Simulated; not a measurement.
# The self-interstitial O_i (4-fold void) in ThSiO4 (I4_1/amd) at charge −2

One charge state (−2) of a self-interstitial in ThSiO4 (I4_1/amd), run in a cell of 48 host atoms with 1 O put in.

Method: plane-wave PAW DFT, PBEsol; relaxation and single points of a defect supercell at fixed charge in a uniform background.

### Step 1. Set-up

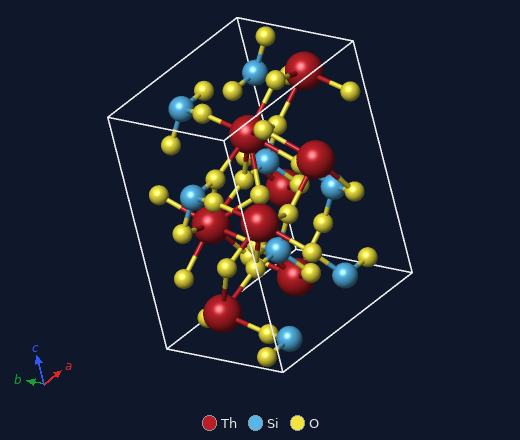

Start, viewed slightly off an axis; thorium red, silicon blue, oxygen yellow.

The cell holds 49 atoms: 8 Th, 8 Si and 33 O. Cell: a = 9.515 Å, b = 9.515 Å, c = 10.083 Å, α = 58.0°, β = 58.0°, γ = 64.0°. It derives from ThSiO4 (space group I4_1/amd). Nearest the centre at fractional (0.537, 0.588, 0.713): O49 at 0.00 Å, O26 at 2.00 Å, O35 at 2.00 Å, O18 at 2.01 Å, O39 at 2.01 Å, Th3 at 2.41 Å, Th6 at 2.41 Å, O47 at 2.88 Å. The cell carries charge −2.

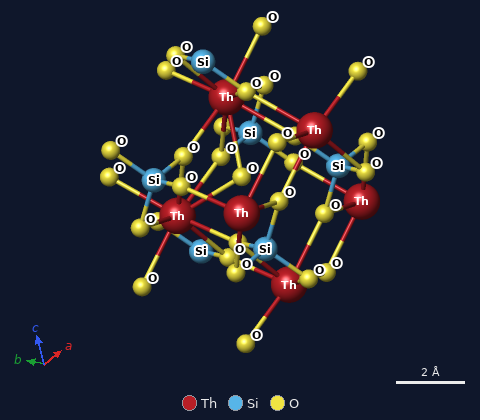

The atoms within 5 Å of the centre.

The host's dielectric constants go in as inputs: (3.70, 3.70, 3.93) for the electrons alone, (13.47, 13.47, 11.97) with the ions, from a response run on this crystal (DFPT, PBEsol) at that run's own cell.

The cell's shortest repeat is 9.5 Å.

Spin is on, and the cell's moment is fixed at 2 μB.

### Step 2. Relaxing the atoms, PBEsol

Each atom starts 0.05 Å or so off its site in a random direction: a symmetric start keeps its symmetry, and would miss off-centre moves and Jahn–Teller distortions. Forces are taken at one point at (¼, ¼, ¼). The cell holds 2 electrons more than the neutral one, with a uniform background that keeps it neutral on the whole. The moment is locked at 2 μB to get this spin state; other moments, where tried, are runs of their own.

The input, qm2_M2.relax/input.yaml:

```yaml
crystal:
  lattice:
    - [0.0, 7.12975487, 6.30160584]
    - [7.12975487, 0.0, 6.30160584]
    - [7.12975487, 7.12975487, 0.0]
  atoms:
    - { symbol: Th, position: [0.0, 0.0, 0.5] }
    - { symbol: Th, position: [0.25, 0.25, 0.75] }
    - { symbol: Th, position: [0.5, 0.5, 0.0] }
    - { symbol: Th, position: [0.75, 0.75, 0.25] }
    - { symbol: Th, position: [0.125, 0.625, 0.375] }
    - { symbol: Th, position: [0.375, 0.875, 0.625] }
    - { symbol: Th, position: [0.625, 0.125, 0.875] }
    - { symbol: Th, position: [0.875, 0.375, 0.125] }
    - { symbol: Si, position: [0.0, 0.0, 0.0] }
    - { symbol: Si, position: [0.25, 0.25, 0.25] }
    - { symbol: Si, position: [0.5, 0.5, 0.5] }
    - { symbol: Si, position: [0.75, 0.75, 0.75] }
    - { symbol: Si, position: [0.125, 0.625, 0.875] }
    - { symbol: Si, position: [0.375, 0.875, 0.125] }
    - { symbol: Si, position: [0.625, 0.125, 0.375] }
    - { symbol: Si, position: [0.875, 0.375, 0.625] }
    - { symbol: O, position: [0.24484005, 0.42207044, 0.25515995] }
    - { symbol: O, position: [0.49484005, 0.67207044, 0.50515995] }
    - { symbol: O, position: [0.74484005, 0.92207044, 0.75515995] }
    - { symbol: O, position: [0.99484005, 0.17207044, 0.00515995] }
    - { symbol: O, position: [0.11984005, 0.79707044, 0.70292956] }
    - { symbol: O, position: [0.36984005, 0.04707044, 0.95292956] }
    - { symbol: O, position: [0.61984005, 0.29707044, 0.20292956] }
    - { symbol: O, position: [0.86984005, 0.54707044, 0.45292956] }
    - { symbol: O, position: [0.04707044, 0.36984005, 0.63015995] }
    - { symbol: O, position: [0.29707044, 0.61984005, 0.88015995] }
    - { symbol: O, position: [0.54707044, 0.86984005, 0.13015995] }
    - { symbol: O, position: [0.79707044, 0.11984005, 0.38015995] }
    - { symbol: O, position: [0.17207044, 0.99484005, 0.82792956] }
    - { symbol: O, position: [0.42207044, 0.24484005, 0.07792956] }
    - { symbol: O, position: [0.67207044, 0.49484005, 0.32792956] }
    - { symbol: O, position: [0.92207044, 0.74484005, 0.57792956] }
    - { symbol: O, position: [0.07792956, 0.25515995, 0.24484005] }
    - { symbol: O, position: [0.32792956, 0.50515995, 0.49484005] }
    - { symbol: O, position: [0.57792956, 0.75515995, 0.74484005] }
    - { symbol: O, position: [0.82792956, 0.00515995, 0.99484005] }
    - { symbol: O, position: [0.20292956, 0.88015995, 0.29707044] }
    - { symbol: O, position: [0.45292956, 0.13015995, 0.54707044] }
    - { symbol: O, position: [0.70292956, 0.38015995, 0.79707044] }
    - { symbol: O, position: [0.95292956, 0.63015995, 0.04707044] }
    - { symbol: O, position: [0.13015995, 0.45292956, 0.86984005] }
    - { symbol: O, position: [0.38015995, 0.70292956, 0.11984005] }
    - { symbol: O, position: [0.63015995, 0.95292956, 0.36984005] }
    - { symbol: O, position: [0.88015995, 0.20292956, 0.61984005] }
    - { symbol: O, position: [0.00515995, 0.82792956, 0.17207044] }
    - { symbol: O, position: [0.25515995, 0.07792956, 0.42207044] }
    - { symbol: O, position: [0.50515995, 0.32792956, 0.67207044] }
    - { symbol: O, position: [0.75515995, 0.57792956, 0.92207044] }
  supercell: [1, 1, 1]
  defects: [{ interstitial: { symbol: O, position: [0.5367, 0.5883, 0.7133] } }]
total_charge: -2
basis:
  ecutwfc: 420
  xc_grid: 2
hamiltonian:
  xc: pbesol
kpoints:
  mp_grid: { grid: [1, 1, 1], shift: [0.25, 0.25, 0.25] }
magnetization:
  spin_polarized: true
  initial_magnetization: 2
  spin_locking: { lock_magnetization: hard }
scf:
  occupations: { method: fixed }
  max_iter: 60
output:
  forces: true
  charged_corrections: { epsilon: [3.7, 3.7, 3.93], static_epsilon: [13.47, 13.47, 11.97] }
relax:
  f_tol: 0.02
  max_steps: 80
  random_displacement: { amplitude: 0.05, seed: 3084 }
checkpoint:
  write: "../qm2_M2.relax.run"
  compress: false
  write_wavefunctions: true
  write_every: 100000
```

Run with:

```sh
> dft run input.yaml --threads 4 --pin off --max-ram 7536MiB --backend cpu --events-out ev --progress --plain --runs-dir out
```

Numbers of over 12 decimals in the logs are rounded to 6 here.

Log:

```text
[... repeated set-up lines and file paths are left out, and long positions are rounded to six places ...]
Engine: dft, aarch64-unknown-linux-gnu
Pseudopotentials: kind: paw
Pseudopotential: Th, paw, valence charge 12, recommended cutoff 420 eV (normal), Th.paw
Pseudopotential: Si, paw, valence charge 4, recommended cutoff 420 eV (normal), Si.paw
Pseudopotential: O, paw, valence charge 6, recommended cutoff 420 eV (normal), O.paw
Functional definition: PBEsol
  exchange = pbesol_x
  correlation = pbesol_c
Crystal: 49 atoms, lattice volume = 640.664 Å³
Basis set: ecut = 420 eV, 12505 PW (Γ), exchange–correlation on 128×128×144 points (8 copies of the dense FFT grid, shifted against one another)
Bands: 214, of which v1, the nominal top of the filled ones, is band 164 counted from 1 (163 counted from 0)
Symmetry: 1 space group operations
k-points: 1
Non-local potential: Th, projectors of the file, l = 0: 3, l = 1: 2, l = 2: 2, l = 3: 3
Non-local potential: Si, projectors of the file, l = 0: 2, l = 1: 2, l = 2: 2
Non-local potential: O, projectors of the file, l = 0: 2, l = 1: 2, l = 2: 1
PAW form: soft (Blöchl's): semilocal exchange-correlation on the pseudo side does not see the compensation charge
PAW frozen core: Th, regenerated for the run's functional, and the local potential with it (the file was generated under x = pbe(κ = 0.804, μ = 0.219515), c = pbe(β = 0.066725))
PAW frozen core: Si, regenerated for the run's functional, and the local potential with it (the file was generated under x = pbe(κ = 0.804, μ = 0.219515), c = pbe(β = 0.066725))
PAW frozen core: O, regenerated for the run's functional, and the local potential with it (the file was generated under x = pbe(κ = 0.804, μ = 0.219515), c = pbe(β = 0.066725))
PAW one-centre angular grid: Th, 590 points (default); XC on 64 Gauss nodes
PAW one-centre angular grid: Si, 110 points (default); XC on 64 Gauss nodes
PAW one-centre angular grid: O, 110 points (default); XC on 64 Gauss nodes
Initial density: superposition of atomic densities (chi_scale 0.1, normalization cell, long waves kept (reshape's long-wave potential 0.11 eV rms))
Starting moments: Σ|m| = 2 μB on 49 of 49 sites
Initial wavefunctions: pseudopotential atomic-orbital guess
Functional: x = pbesol(κ = 0.804, μ = 0.123457), c = pbesol(β = 0.046)
SCF iter   1: F=—  HF=-127993.019158 eV  |F-HF|=—  |Δ(HF+E_count)|=         —  Δρ=3.70e-2 (↑3.41e-2 ↓3.70e-2)  dr2=5.50e1  dr2_m=6.65e-1  M=2.000 μB ∫|m|=2.059 μB  β_m=0.30  ethr=3.10e-3  ⟨swp⟩=3.0  Hψ=1379  notcnv=0  defer=83
preconditioner: auto → Resta (q_TF=auto, 2.440 Å⁻¹)  ε∞=5.8  [insulator: Δε(μ)=0.055 eV  Ē_g=11.808 eV  n_scr=160 (ndim 8)  ℏωp=25.9 eV  f_vac=0.000  ε∞_Penn≈5.8]
spin=Collinear: Resta preconditioning applied to the charge; magnetization (m = ρ↑ − ρ↓) channel mixes plain (no charge-response kernel on spin).
SCF iter   2: F=—  HF=-127985.421022 eV  |F-HF|=—  |Δ(HF+E_count)|=    7.60e0  Δρ=2.65e-2 (↑2.65e-2 ↓2.45e-2)  dr2=2.39e1  dr2_m=5.84e-1  M=2.000 μB ∫|m|=2.066 μB  β_m=0.49  ethr=3.10e-3  ⟨swp⟩=3.0  Hψ=680  notcnv=0  defer=82
SCF iter   3: F=—  HF=-127981.391891 eV  |F-HF|=—  |Δ(HF+E_count)|=    4.03e0  Δρ=1.99e-2 (↑1.99e-2 ↓1.49e-2)  dr2=1.00e1  dr2_m=4.41e-1  M=2.000 μB ∫|m|=2.115 μB  β_m=0.47  ethr=3.10e-3  ⟨swp⟩=4.0  Hψ=806  notcnv=0  defer=81
SCF iter   4: F=—  HF=-127980.000999 eV  |F-HF|=—  |Δ(HF+E_count)|=    1.39e0  Δρ=1.13e-2 (↑1.13e-2 ↓6.49e-3)  dr2=2.32e0  dr2_m=1.51e-1  M=2.000 μB ∫|m|=2.082 μB  β_m=0.57  ethr=3.05e-3  ⟨swp⟩=8.5  Hψ=818  notcnv=0  defer=91
SCF iter   5: F=—  HF=-127979.842393 eV  |F-HF|=—  |Δ(HF+E_count)|=   1.59e-1  Δρ=8.70e-3 (↑8.70e-3 ↓3.07e-3)  dr2=1.29e0  dr2_m=1.01e-1  M=2.000 μB ∫|m|=2.091 μB  β_m=0.58  ethr=7.07e-4  ⟨swp⟩=4.5  Hψ=484  notcnv=0  defer=96
SCF iter   6: F=—  HF=-127979.774853 eV  |F-HF|=—  |Δ(HF+E_count)|=   6.75e-2  Δρ=2.99e-3 (↑2.99e-3 ↓1.47e-3)  dr2=1.07e-1  dr2_m=1.02e-2  M=2.000 μB ∫|m|=2.090 μB  β_m=0.56  ethr=3.95e-4  ⟨swp⟩=6.0  Hψ=835  notcnv=0  defer=96
SCF iter   7: F=—  HF=-127979.784375 eV  |F-HF|=—  |Δ(HF+E_count)|=   9.52e-3  Δρ=2.01e-3 (↑2.01e-3 ↓9.60e-4)  dr2=5.65e-2  dr2_m=5.13e-3  M=2.000 μB ∫|m|=2.099 μB  β_m=0.78  ethr=3.27e-5  ⟨swp⟩=5.5  Hψ=690  notcnv=0  defer=96
SCF iter   8: F=—  HF=-127979.789127 eV  |F-HF|=—  |Δ(HF+E_count)|=   4.75e-3  Δρ=8.42e-4 (↑8.42e-4 ↓5.14e-4)  dr2=1.28e-2  dr2_m=7.33e-4  M=2.000 μB ∫|m|=2.102 μB  β_m=0.68  ethr=1.72e-5  ⟨swp⟩=6.5  Hψ=745  notcnv=0  defer=96
SCF iter   9: F=—  HF=-127979.788335 eV  |F-HF|=—  |Δ(HF+E_count)|=   7.92e-4  Δρ=2.92e-4 (↑2.92e-4 ↓1.69e-4)  dr2=1.47e-3  dr2_m=1.09e-4  M=2.000 μB ∫|m|=2.105 μB  β_m=0.81  ethr=3.92e-6  ⟨swp⟩=4.0  Hψ=713  notcnv=0  defer=96
SCF iter  10: F=—  HF=-127979.789544 eV  |F-HF|=—  |Δ(HF+E_count)|=   1.21e-3  Δρ=1.32e-4 (↑1.32e-4 ↓9.59e-5)  dr2=3.38e-4  dr2_m=1.58e-5  M=2.000 μB ∫|m|=2.105 μB  β_m=0.74  ethr=4.47e-7  ⟨swp⟩=2.5  Hψ=682  notcnv=0  defer=96
SCF iter  11: F=—  HF=-127979.789529 eV  |F-HF|=—  |Δ(HF+E_count)|=   1.52e-5  Δρ=6.95e-5 (↑6.95e-5 ↓2.54e-5)  dr2=7.96e-5  dr2_m=6.46e-6  M=2.000 μB ∫|m|=2.105 μB  β_m=0.82  ethr=1.03e-7  ⟨swp⟩=2.5  Hψ=568  notcnv=0  defer=96
SCF iter  12: F=—  HF=-127979.789534 eV  |F-HF|=—  |Δ(HF+E_count)|=   4.50e-6  Δρ=2.86e-5 (↑2.86e-5 ↓2.27e-5)  dr2=1.55e-5  dr2_m=5.85e-7  M=2.000 μB ∫|m|=2.105 μB  β_m=0.71  ethr=2.43e-8  ⟨swp⟩=3.0  Hψ=667  notcnv=0  defer=96
SCF iter  13: F=-127979.789532 eV  HF=-127979.789532 eV  |F-HF|=2.84e-9  |Δ(HF+E_count)|=   1.29e-6  Δρ=7.02e-6 (↑7.02e-6 ↓6.35e-6)  dr2=1.14e-6  dr2_m=5.42e-8  M=2.000 μB ∫|m|=2.105 μB  ethr=3.05e-9  ⟨swp⟩=5.5  Hψ=1095  notcnv=0
SCF 1 converged in 13 iterations: F = -127979.789532 eV  dr2 = 1.14e-6
  greatest PAW one-centre occupation: 0.980 electrons in one spin orbital (limit 2), on the Th atom at site 4 (counted from 0), in its partial waves of l = 0
relax step   1: F+E_penalty+E_count = -127979.78953227 eV  Δ(F+E_penalty+E_count) = +0.000e0 eV  max|allowed force component| = 3.615e0 eV/Å  Δτ_max = 0.0000 Å  (13 SCF iters, dr2 threshold 1.00e-5 eV, accepted)
[... the SCF cycles and remarks between the steps are left out from here to the last step ...]
relax step   2: F+E_penalty+E_count = -127982.42696930 eV  Δ(F+E_penalty+E_count) = -2.637e0 eV  max|allowed force component| = 1.521e0 eV/Å  Δτ_max = 0.1948 Å  (7 SCF iters, dr2 threshold 1.00e-4 eV, accepted)
relax step   3: F+E_penalty+E_count = -127983.40521221 eV  Δ(F+E_penalty+E_count) = -9.782e-1 eV  max|allowed force component| = 8.463e-1 eV/Å  Δτ_max = 0.1963 Å  (7 SCF iters, dr2 threshold 1.00e-4 eV, accepted)
[...]
relax step   7: F+E_penalty+E_count = -127983.97514419 eV  Δ(F+E_penalty+E_count) = -5.818e-2 eV  max|allowed force component| = 3.164e-1 eV/Å  Δτ_max = 0.1957 Å  (8 SCF iters, dr2 threshold 1.93e-5 eV, accepted)
relax step   8: F+E_penalty+E_count = -127984.02399681 eV  Δ(F+E_penalty+E_count) = -4.885e-2 eV  max|allowed force component| = 4.800e-1 eV/Å  Δτ_max = 0.2000 Å  (7 SCF iters, dr2 threshold 3.06e-5 eV, accepted)
relax step   9: F+E_penalty+E_count = -127984.13168990 eV  Δ(F+E_penalty+E_count) = -1.077e-1 eV  max|allowed force component| = 3.071e-1 eV/Å  Δτ_max = 0.1951 Å  (6 SCF iters, dr2 threshold 1.00e-4 eV, accepted)
relax step  10: F+E_penalty+E_count = -127984.13418144 eV  Δ(F+E_penalty+E_count) = -2.492e-3 eV  max|allowed force component| = 5.556e-1 eV/Å  Δτ_max = 0.0704 Å  (6 SCF iters, dr2 threshold 3.86e-5 eV, accepted)
relax step  11: F+E_penalty+E_count = -127984.21928535 eV  Δ(F+E_penalty+E_count) = -8.510e-2 eV  max|allowed force component| = 1.648e-1 eV/Å  Δτ_max = 0.2000 Å  (6 SCF iters, dr2 threshold 1.00e-4 eV, accepted)
relax step  12: F+E_penalty+E_count = -127984.22299028 eV  Δ(F+E_penalty+E_count) = -3.705e-3 eV  max|allowed force component| = 3.173e-2 eV/Å  Δτ_max = 0.0151 Å  (6 SCF iters, dr2 threshold 2.39e-6 eV, accepted)
SCF iter   1: F=—  HF=-127984.222336 eV  |F-HF|=—  |Δ(HF+E_count)|=         —  Δρ=2.70e-4 (↑1.48e-4 ↓2.70e-4)  dr2=2.33e-4  dr2_m=1.72e-4  M=2.000 μB ∫|m|=2.125 μB  β_m=0.30  ethr=7.67e-7  ⟨swp⟩=5.0  Hψ=863  notcnv=0  defer=96
SCF iter   2: F=—  HF=-127984.222381 eV  |F-HF|=—  |Δ(HF+E_count)|=   4.55e-5  Δρ=1.92e-4 (↑1.08e-4 ↓1.92e-4)  dr2=1.10e-4  dr2_m=9.17e-5  M=2.000 μB ∫|m|=2.125 μB  β_m=0.65  ethr=7.11e-8  ⟨swp⟩=2.0  Hψ=570  notcnv=0  defer=95
SCF iter   3: F=—  HF=-127984.222434 eV  |F-HF|=—  |Δ(HF+E_count)|=   5.25e-5  Δρ=3.90e-5 (↑2.99e-5 ↓3.90e-5)  dr2=2.53e-5  dr2_m=1.98e-6  M=2.000 μB ∫|m|=2.125 μB  β_m=0.57  ethr=3.35e-8  ⟨swp⟩=2.0  Hψ=656  notcnv=0  defer=94
SCF iter   4: F=—  HF=-127984.223177 eV  |F-HF|=—  |Δ(HF+E_count)|=   7.43e-4  Δρ=8.33e-6 (↑8.33e-6 ↓8.21e-6)  dr2=1.38e-6  dr2_m=6.78e-8  M=2.000 μB ∫|m|=2.125 μB  β_m=0.61  ethr=7.72e-9  ⟨swp⟩=2.0  Hψ=627  notcnv=0  defer=93
SCF iter   5: F=—  HF=-127984.223177 eV  |F-HF|=—  |Δ(HF+E_count)|=   2.92e-9  Δρ=4.30e-6 (↑3.27e-6 ↓4.30e-6)  dr2=3.02e-7  dr2_m=1.46e-8  M=2.000 μB ∫|m|=2.125 μB  β_m=0.66  ethr=4.20e-10  ⟨swp⟩=2.5  Hψ=657  notcnv=0  defer=93
SCF iter   6: F=-127984.223177 eV  HF=-127984.223177 eV  |F-HF|=1.81e-8  |Δ(HF+E_count)|=   3.09e-8  Δρ=1.54e-6 (↑1.54e-6 ↓1.54e-6)  dr2=6.88e-8  dr2_m=1.96e-9  M=2.000 μB ∫|m|=2.125 μB  ethr=3.05e-11  ⟨swp⟩=4.5  Hψ=1112  notcnv=0
SCF 13 converged in 6 iterations: F = -127984.223177 eV  dr2 = 6.88e-8
relax step  13: F+E_penalty+E_count = -127984.22317675 eV  Δ(F+E_penalty+E_count) = -1.865e-4 eV  max|allowed force component| = 9.432e-3 eV/Å  Δτ_max = 0.0048 Å  (6 SCF iters, accepted)
NSCF: frozen V_eff on 1 k-points
the band table was solved once a step of the walk had ended and its energy, with any forces and stress, was formed, with the checks that follow a solve (2140 applications of the Hamiltonian). They found nothing against the state; [...]
SCF converged after 6 iterations
Stability checked in part: among states of this total moment the steps that led to this state did not find it unstable. No probe was made; neither looks for a lower state of another moment (fixed_total_moment; see scf.lower_state_search)
Magnetization: 2.0000 μB (165.0000 up, 163.0000 down)
Absolute magnetization: 2.1242 μB (∫|ρ↑−ρ↓|, with the PAW one-centre terms)
Spin contamination: 0.0042 ħ² per cell (⟨S²⟩ above its minimum at these occupations)
Per-site moments (μB) at R_I (Å): [(0.017698, 0.963151), (0.096680, 0.977045), (0.021928, 0.959375), [... 46 left out ...]
Free energy (F): -127984.223177 eV
Harris-Foulkes:  -127984.223177 eV  (|F-HF|=1.81e-8)
Internal energy: -127984.223177 eV  (E = F + TS)
E sigma→0 (E₀):  -127984.223177 eV
Fermi energy:    11.559196 (↑ 12.899894, ↓ 8.002282) eV
--- Per-component energies (eV) ---
  E_band       = -308.160022
  E_kinetic    = 8051.967701
  E_local      = -15647.097373  (includes V_loc(G=0)·N_el)
  E_nonlocal   = 3077.113742
  E_hartree    = 5379.088018
  E_xc         = -5983.974536
  E_vxc        = -4951.513032  (∫ρ·V_xc dr)
  E_paw        = -104024.797915  (= ΣΔE_a)
  E_vpaw       = -1596.887916  (= ΣTr[D̂ρ^β])
  E_aug_tail   = 0.081648  (compensation charges beyond the density's cutoff)
  E_ewald      = -18839.120076
  E_core_change = 2.515615  (= ΣΔE_core)
  E_smearing   = -0.000000  (= −TS)
  E_closure    = -0.000000  (closes the sum)
  E_deformation_potential = -35.426452  (in the stress; not in F)
  Σ components = -127984.223177   (vs F -127984.223177, Δ=0.00e0)
--- Forces (eV/Å), atoms counted from 1 ---
  atom   1  Th    -0.00730716     0.00528000     0.00060986
  atom   2  Th     0.00092881     0.00100894    -0.00204384
  atom   3  Th     0.00057079    -0.00564861     0.00290036
  [... 2 atoms left out ...]
  atom   6  Th     0.00270039     0.00444022    -0.00200277
  [... 4 atoms left out ...]
  atom  11  Si     0.00239306    -0.00194432    -0.00200029
  [... 6 atoms left out ...]
  atom  18  O     -0.00040531     0.00033153     0.00113019
  [... 5 atoms left out ...]
  atom  24  O     -0.00529481     0.00118668    -0.00360667
  [... 1 atom left out ...]
  atom  26  O     -0.00114094    -0.00261332     0.00167463
  [... 8 atoms left out ...]
  atom  35  O      0.00513596     0.00095541     0.00085067
  [... 3 atoms left out ...]
  atom  39  O     -0.00489831    -0.00154544     0.00066298
  [... 7 atoms left out ...]
  atom  47  O     -0.00101105     0.00105144     0.00193197
  [... 1 atom left out ...]
  atom  49  O      0.00319199    -0.00380293    -0.00445026
  max |Σ_I F_I| component: 6.22e-5 eV/Å
--- Charged-cell corrections in eV (Makov–Payne, q = -2.000 e, ε = [13.470, 13.470, 11.970]) ---
  F (periodic)     = -127984.223177  (uncorrected; the corrections below are reported, never added to it)
  E_corr1          = +0.745047  (monopole, q²α_M/2ε̄L, of the cell on which ε is isotropic)
  F Makov-Payne    = -127983.478130  (F + E_corr1; no measured alignment; for a localised charge, not one spread in a band: unchecked)
  no potential alignment in this run, which stands beside a crystal: run the host's input off dft write-host-input, and read the two finished runs by dft place-levels (neither reads a slab, a wire or a sheet, whose cell leaves a vacuum)
--- Band table (eV) ---
  k-point 0 ↑: bands = ["-28.5527", "-28.5314", "-28.5160", "-28.5050", [... 206 left out ...] "14.0633", "14.0902", "14.0980", "14.1087"]
  k-point 0 ↓: bands = ["-28.5204", "-28.4840", "-28.4689", "-28.4600", [... 206 left out ...] "14.1287", "14.1425", "14.1529", "14.1671"]
--- Relaxed structure (13 steps of the walk, 13 accepted, 0 SCFs on fresh bases) ---
  F+E_penalty+E_count = -127984.22317675 eV   max|allowed force component| = 9.432e-3 eV/Å
  atoms:
    - { symbol: Th, position: [-0.001821, -0.002047, 0.498048] }
    - { symbol: Th, position: [0.251895, 0.240916, 0.753890] }
    - { symbol: Th, position: [0.499453, 0.506927, -0.011215] }
    [... 2 atoms left out ...]
    - { symbol: Th, position: [0.382100, 0.872102, 0.624020] }
    [... 4 atoms left out ...]
    - { symbol: Si, position: [0.499513, 0.493847, 0.502093] }
    [... 6 atoms left out ...]
    - { symbol: O, position: [0.491889, 0.668092, 0.504110] }
    [... 5 atoms left out ...]
    - { symbol: O, position: [0.871787, 0.531104, 0.456733] }
    [... 1 atom left out ...]
    - { symbol: O, position: [0.294726, 0.618394, 0.877894] }
    [... 8 atoms left out ...]
    - { symbol: O, position: [0.504666, 0.819972, 0.814809] }
    [... 3 atoms left out ...]
    - { symbol: O, position: [0.708766, 0.354571, 0.810111] }
    [... 7 atoms left out ...]
    - { symbol: O, position: [0.507228, 0.322232, 0.674051] }
    [... 1 atom left out ...]
    - { symbol: O, position: [0.643629, 0.680906, 0.676100] }
```

Run time: 2.6 min. Hardware: 4 threads of Arm Neoverse V1, shared host; peak memory 1.8 GiB; 10 min of CPU time.

(Part 1 of 2 ends here.)

[Logs are printed without paths, hosts, clocks, repeated set-up lines and the standing remarks that a program may print on its own settings, such as how far it seeks lower states.]

[Hosts, paths, dates, database ids (printed as entryN), source tags and the programs' standing remarks are cut or masked in the printed files.]

[A defect's name tells the site on which it was built; relaxed atoms can leave that site.]

[For some hosts the program warned that the k-mesh of the response run may be too coarse for force constants and the static dielectric constant; such warnings are not shown here.]
